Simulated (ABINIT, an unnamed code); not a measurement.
# BeTe (F-43m): G0W0 with ABINIT, start to end

Aim: the G0W0 gap of BeTe (F-43m) on PBE, step by step.

Program: ABINIT 10.8.3. Level of theory: PBE and many-body steps on it, plane waves. Results are calculated unless marked as measured.

**Experimental background.**

- Gap 2.7 eV: absolute (indirect, Gamma to X) gap; bulk crystal (quoted from earlier experiment) (quoted in “The band structure of BeTe - a combined experimental and theoretical study”, 1997, arxiv:cond-mat/9712266).

- Gap 2.8 eV: absolute (indirect, Gamma to X) gap, second literature value; film (quoted from earlier experiment) (quoted in “The band structure of BeTe - a combined experimental and theoretical study”, 1997, arxiv:cond-mat/9712266).

Report form: the programs' logs are mostly left out.

## (1) The starting structure

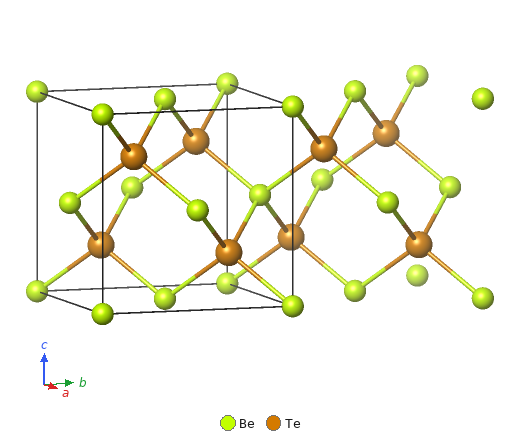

The starting structure, seen slightly off an axis (beryllium green, tellurium orange). 1×2×1 cells are drawn. This picture shows the conventional cell, with its axes. Bonds to atoms that aren't drawn are left out. Some periodic images of atoms are drawn too.

The cell and positions are those that the Materials Project relaxed with its own functionals (PBE, PBE+U or r2SCAN), kept fixed. Spin-orbit coupling is left out unless a step names it.

## (2) Ground state

This step: ABINIT 10.8.3; DFT, PBE, plane waves, norm-conserving pseudopotentials.

The ground-state density comes first.

run.abi

```
acell 3*1.0 Angstrom
rprim 
  -0.000000000000 2.831458787600 2.831458787600
  2.831458787600 0.000000000000 2.831458787600
  2.831458787600 2.831458787600 0.000000000000
ntypat 2
znucl 4 52
natom 2
typat 1 2
xred 
  0.000000000000 0.000000000000 0.000000000000
  0.750000000000 0.750000000000 0.750000000000
pp_dirpath "pseudos"
pseudos "Be.upf, Te.upf"
ecut 49
ngkpt 6 6 6
nshiftk 1
shiftk 0 0 0
kptopt 1
chksymbreak 0
nband 19
occopt 1
tolvrs 1e-10
nstep 60
prtwf 0
optforces 0
optstress 0
indata_prefix "in"
outdata_prefix "out"
tmpdata_prefix "tmp"
```

Command:

```
OMP_NUM_THREADS=1 mpirun -n 8 abinit run.abi > log
```

It took 15 s on 8 MPI ranks of Arm Neoverse N1, shared host; peak memory 0.66 GiB.

Numbers from this step:

* total energy: -8018.1531 eV
* gap: 2.027 eV
* k of the valence top: 0, 0, 0
* k of the conduction bottom: 0.5, 0.5, 0
* least direct gap: 3.644 eV

The gap is indirect, with the least direct gap 1.62 eV higher.

## (3) Bands along the symmetry lines

The cheap functional maps the bands first; the places of the edges decide which points the dearer methods must see.

run.abi

```
acell 3*1.0 Angstrom
rprim 
  -0.000000000000 2.831458787600 2.831458787600
  2.831458787600 0.000000000000 2.831458787600
  2.831458787600 2.831458787600 0.000000000000
ntypat 2
znucl 4 52
natom 2
typat 1 2
xred 
  0.000000000000 0.000000000000 0.000000000000
  0.750000000000 0.750000000000 0.750000000000
pp_dirpath "pseudos"
pseudos "Be.upf, Te.upf"
ecut 49
iscf -2
irdden 1
kptopt 0
nkpt 50
kpt 
  0.00000000 0.00000000 0.00000000
  -0.06250000 -0.06250000 0.00000000
  -0.12500000 -0.12500000 0.00000000
  -0.18750000 -0.18750000 0.00000000
  -0.25000000 -0.25000000 0.00000000
  -0.31250000 -0.31250000 0.00000000
  -0.37500000 -0.37500000 0.00000000
  -0.43750000 -0.43750000 0.00000000
  -0.50000000 -0.50000000 0.00000000
  -0.48437500 -0.48437500 0.03125000
  -0.46875000 -0.46875000 0.06250000
  -0.45312500 -0.45312500 0.09375000
  -0.43750000 -0.43750000 0.12500000
  -0.42187500 -0.42187500 0.15625000
  -0.40625000 -0.40625000 0.18750000
  -0.39062500 -0.39062500 0.21875000
  -0.37500000 -0.37500000 0.25000000
  -0.37500000 0.00000000 0.37500000
  -0.32812500 0.00000000 0.32812500
  -0.28125000 0.00000000 0.28125000
  -0.23437500 0.00000000 0.23437500
  -0.18750000 0.00000000 0.18750000
  -0.14062500 0.00000000 0.14062500
  -0.09375000 0.00000000 0.09375000
  -0.04687500 0.00000000 0.04687500
  0.00000000 0.00000000 0.00000000
  0.00000000 0.00000000 0.06250000
  0.00000000 0.00000000 0.12500000
  0.00000000 0.00000000 0.18750000
  0.00000000 0.00000000 0.25000000
  0.00000000 0.00000000 0.31250000
  0.00000000 0.00000000 0.37500000
  0.00000000 0.00000000 0.43750000
  -0.00000000 -0.00000000 0.50000000
  -0.06250000 -0.03125000 0.46875000
  -0.12500000 -0.06250000 0.43750000
  -0.18750000 -0.09375000 0.40625000
  -0.25000000 -0.12500000 0.37500000
  -0.31250000 -0.15625000 0.34375000
  -0.37500000 -0.18750000 0.31250000
  -0.43750000 -0.21875000 0.28125000
  -0.50000000 -0.25000000 0.25000000
  -0.50000000 -0.28125000 0.21875000
  -0.50000000 -0.31250000 0.18750000
  -0.50000000 -0.34375000 0.15625000
  -0.50000000 -0.37500000 0.12500000
  -0.50000000 -0.40625000 0.09375000
  -0.50000000 -0.43750000 0.06250000
  -0.50000000 -0.46875000 0.03125000
  -0.50000000 -0.50000000 0.00000000
istwfk *1
nband 21
nbdbuf 2
tolwfr 1e-08
nstep 40
prtwf 0
prtvol 0
indata_prefix "in"
outdata_prefix "out"
tmpdata_prefix "tmp"
```

Wall time 20 s (8 MPI ranks); peak memory 0.59 GiB.

Numbers from this step:

* gap: 2.027 eV
* k of the valence top: 0, 0, 0
* k of the conduction bottom: -0.5, -0.5, 0
* least direct gap: 3.644 eV

The gap is 2.027 eV, as in the run before at this level.

The electronic bands at the labelled points (eV, zero at the top of the highest filled band):

```csv
point,band 11,band 12,band 13,band 14,band 15,band 16,band 17,band 18
Γ,-12.19,0.00,0.00,0.00,3.64,3.64,3.64,3.71
X,-10.42,-5.02,-2.58,-2.58,2.03,2.71,9.64,9.64
U,-10.44,-4.67,-3.78,-2.17,2.75,5.28,7.86,8.13
jump to K,-10.44,-4.67,-3.78,-2.17,2.75,5.28,7.86,8.13
Γ,-12.19,0.00,0.00,0.00,3.64,3.64,3.64,3.71
L,-10.89,-5.43,-1.10,-1.10,3.05,4.62,4.62,7.84
W,-10.39,-4.50,-3.60,-3.12,5.30,5.54,5.60,6.15
X,-10.42,-5.02,-2.58,-2.58,2.03,2.71,9.64,9.64
```

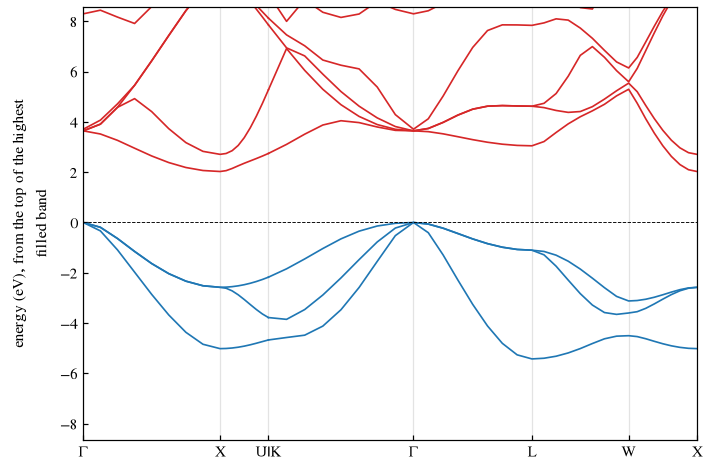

Electronic bands along the path; lines of filled and empty bands in two colours.

## (4) Empty states on the mesh, 6×6×6 mesh, 429 bands

The sums over transitions need many empty states on a uniform mesh; this step solves for them.

run.abi

```
acell 3*1.0 Angstrom
rprim 
  -0.000000000000 2.831458787600 2.831458787600
  2.831458787600 0.000000000000 2.831458787600
  2.831458787600 2.831458787600 0.000000000000
ntypat 2
znucl 4 52
natom 2
typat 1 2
xred 
  0.000000000000 0.000000000000 0.000000000000
  0.750000000000 0.750000000000 0.750000000000
pp_dirpath "pseudos"
pseudos "Be.upf, Te.upf"
ecut 49
ngkpt 6 6 6
nshiftk 1
shiftk 0 0 0
kptopt 1
chksymbreak 0
irdden 1
istwfk *1
nband 429
prtvol 0
optdriver 6
gwr_task "HDIAGO"
paral_kgb 0
occopt 1
indata_prefix "in"
outdata_prefix "out"
tmpdata_prefix "tmp"
```

Run time: 4.9 min. Hardware: 8 MPI ranks; peak memory 11 GiB.

Numbers from this step:

| Quantity | Value |
| --- | --- |
| gap | 2.027 eV |
| k of the valence top | 0, 0, 0 |
| k of the conduction bottom | 0.5, 0.5, 0 |
| least direct gap | 3.644 eV |
| k points computed | 16 |
| lowest point of the top converged band, above the valence top | 236.4111 eV |

On this mesh the gap is 2.027 eV.

## (5) Screening, 6×6×6 mesh, 180 bands, screening to 212.2 eV

The RPA dielectric matrix is built and inverted for each q.

This step: RPA screening on PBE, plane waves, norm-conserving pseudopotentials.

run.abi, as its differences from that of step 4:

```diff
@@ -20,10 +20,11 @@
 chksymbreak 0
-irdden 1
 istwfk *1
-nband 429
-prtvol 0
-optdriver 6
-gwr_task "HDIAGO"
-paral_kgb 0
 occopt 1
+irdwfk 1
+optdriver 3
+nband 180
+ecuteps 7.8
+inclvkb 2
+awtr 1
+symchi 1
 indata_prefix "in"
```

Wall time 17 min (8 MPI ranks); peak memory 4.6 GiB; 2.3 h of CPU time.

Numbers from this step:

```
ε∞ with local fields, on this mesh, along the program's q direction : 7.331
the same without local fields                                       : 8.484
plasma frequency                                                    : 29.16 eV
plane waves in the screening matrix                                 : 331
```

Local fields lower ε∞ by 14 %.

## (6) Self-energy, 6×6×6 mesh, 180 bands, screening to 212.2 eV

The self-energy is evaluated for the states that the input lists, and the levels follow from it, in one-shot runs by the linearised quasiparticle equation.

This step: G0W0 on PBE, plane waves, norm-conserving pseudopotentials.

run.abi, as its differences from that of step 5:

```diff
@@ -23,8 +23,17 @@
 irdwfk 1
-optdriver 3
+optdriver 4
 nband 180
+gwcalctyp 0
+ecutsigx 49
+symsigma 1
+nkptgw 2
+kptgw 
+  0.0000000000 0.0000000000 0.0000000000
+  0.5000000000 0.5000000000 0.0000000000
+bdgw 
+  12 17
+  13 16
 ecuteps 7.8
-inclvkb 2
-awtr 1
-symchi 1
+irdscr 1
+ppmodel 1
 indata_prefix "in"
```

Run time: 57 s. Hardware: 8 MPI ranks; peak memory 4.1 GiB.

This step gave:

* G0W0 gap on the points computed: 2.874 eV
* starting gap on the mesh: 2.027 eV
* k of the valence top: 0, 0, 0
* k of the conduction bottom: 0.5, 0.5, 0
* Z at the valence top: 0.804
* Z at the conduction bottom: 0.817
* least direct G0W0 gap on the computed points: 4.727 eV

The gap on the mesh goes from 2.03 eV to 2.87 eV, a correction of +0.85 eV.

Limits: finite bands, cutoff and mesh; no spin-orbit coupling. v1 is the top filled band, c1 the lowest empty one. The levels before and after the correction (eV, zero at the valence-band top of each column):

```csv
,conduction bottom,valence top
Kohn-Sham,2.03,0.00
G0W0,2.87,0.00
```

```csv
,level,energy (eV)
Kohn-Sham,Γ v3-v1,0.000
Kohn-Sham,Γ c1-c3,3.644
Kohn-Sham,(0.5 0.5 0) v2-v1,-2.578
Kohn-Sham,(0.5 0.5 0) c1,2.027
Kohn-Sham,(0.5 0.5 0) c2,2.710
G0W0,Γ v3-v1,0.000
G0W0,Γ c1-c3,4.727
G0W0,(0.5 0.5 0) v2-v1,-2.741
G0W0,(0.5 0.5 0) c1,2.874
G0W0,(0.5 0.5 0) c2,3.629
```

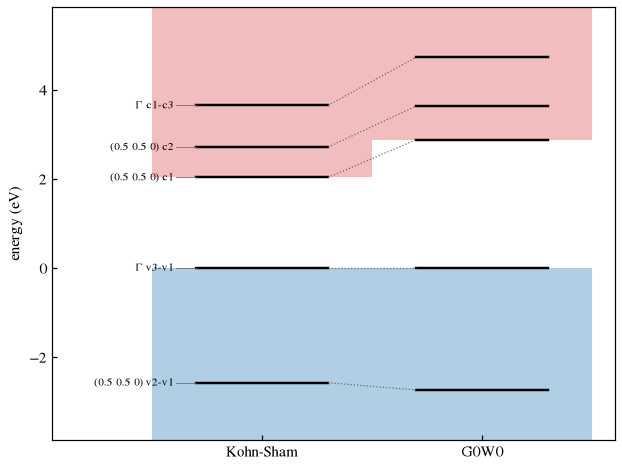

Levels before and after the correction. Shaded: valence and conduction bands.

## (7) Where the time went

Times are wall times on 8 MPI ranks of Arm Neoverse N1, shared host, good to a factor of about two.

```csv
step,time,share,memory (GiB)
ground state,15 s,1 %,0.66
bands along the symmetry lines,20 s,1 %,0.59
empty states on the mesh,4.9 min,21 %,11
screening,17 min,72 %,4.6
self-energy,57 s,4 %,4.1
```

## (8) Results

```json
{"PBE gap": "2.03 eV, indirect", "G0W0 gap on the mesh": "2.87 eV", "GW settings": "6×6×6 mesh, 180 bands, screening to 212.2 eV, Godby-Needs plasmon pole", "known limits": "not at the basis limit; no spin-orbit coupling"}
```

**Reading.** G0W0 moves the gap on the mesh from 2.03 eV to 2.87 eV (+0.85 eV), with Z of 0.80 and 0.82 at the edges. Local fields lower the RPA ε∞ on this mesh from 8.48 to 7.33. Only 2 of the mesh's irreducible points were corrected, so a valley elsewhere could overtake. The dearest step here is «screening». Against experiment, by G0W0@PBE: the gap of 2.87 eV lies +0.17 eV from the measured 2.7 eV (indirect, quoted 1997); the gap of 2.87 eV lies +0.07 eV from the measured 2.8 eV (indirect, quoted 1997). The calculation has static nuclei and no excitons; a measured gap holds zero-point and thermal motion, which mostly lowers it. With atoms this heavy the missing spin-orbit coupling can matter too. Bands and cutoff are finite, so the gap is not at the basis limit. The miss can reach some tenths of an eV and take either sign; the mesh is an error of its own. In the G0W0 run levels were corrected at 2 k points alone, so a gap called «on the mesh» is the least over those, and an edge elsewhere would be missed.

[Paths, hosts, dates, memory and timing lines, banners, echoed tables and standing remarks are left out of the program output.]

[Logs are printed without paths, hosts, clocks, repeated set-up lines and the standing remarks that a program may print on its own settings, such as how far it seeks lower states.]

[Runs of the session that timed out or met a known fault of the program may be left out.]

[Hosts, paths, dates, database ids (printed as entryN), source tags and the programs' standing remarks are cut or masked in the printed files.]

[G0W0 gaps are taken among the corrected bands and points alone; a level outside them can change the order at an edge.]

[Where the unnamed code stands beside ABINIT at settings called matched, ABINIT's density can come from a denser mesh and the files from another edition; pairs whose starting gaps differed by over 0.03 eV were left out, so agreement reads better than it is.]
